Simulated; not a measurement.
# Phonons of NbC with LDA and PBEsol

Niobocarbide (NbC, space group Fm3̄m, No. 225). Each set was computed at the lattice constants that its functional gives at zero pressure. Both runs share their settings: phonons by linear response on a 4 × 4 × 4 mesh of wavevectors (a plane-wave cutoff of 420 eV and 16 × 16 × 16 k-points).

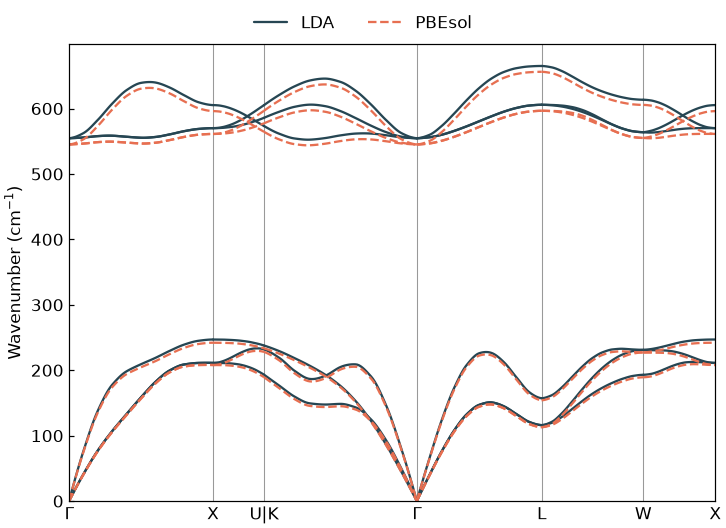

```
functional  lattice constants  highest frequency on the path
       LDA        a = 4.427 Å                       665 cm⁻¹
    PBEsol        a = 4.450 Å                       656 cm⁻¹
```

The larger the cell, the lower the top of the spectrum: from LDA to PBEsol the volume grows by 1.6 % and the highest frequency falls by 1.3 %. At X the lowest branch lies at 211 cm⁻¹ (LDA) and 208 cm⁻¹ (PBEsol).

Run times and hardware (DFPT phonons, NbC, 2 atoms, k-mesh 16×16×16, cutoff 420 eV, q-mesh 4×4×4), on shared hosts:

| level | hardware | wall time |
| --- | --- | --- |
| LDA | 8 threads of Arm Neoverse V1 | 2.3 min |
| PBEsol | 8 threads of Arm Neoverse N1 | 3.7 min |
